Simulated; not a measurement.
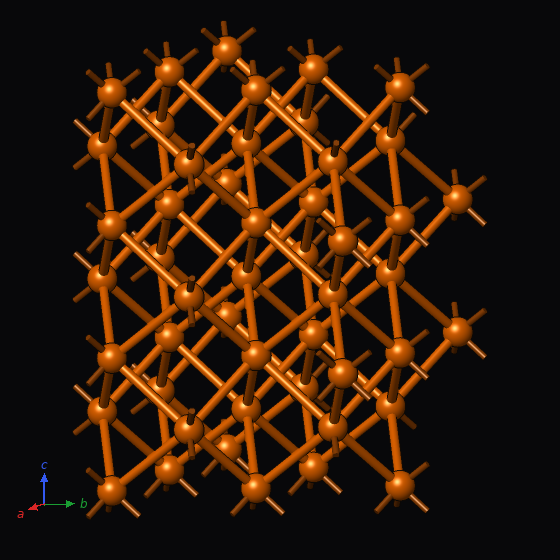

A cut-out of a periodic net derived from a crystal structure. Nodes are coloured by topological kind. Short stubs are edges that leave the cut-out.

What net is this?

Answer. A uninodal 6-connected, three-periodic net. It is the acs net, known from WC.

Give point symbol and coordination sequence.

Answer. 4^9.6^6, sequence 6, 20, 42, 74, 114, 164.

Origin of the net. The compound is PbS (space group P-6m2, No. 187), taken as the input geometry of an electronic-structure calculation (not necessarily at equilibrium). Bonds are taken as Pb–S below 3.4 Å. The graph is simplified in the usual way: terminal and isolated atoms are pruned, two-connected atoms become edges. Pb and S are 6-connected nodes.

Run time: the PBE+D3(BJ) single point behind this (18 atoms in its input) took 11 s of wall time on 4 threads (processor not recorded). The program was a development build.
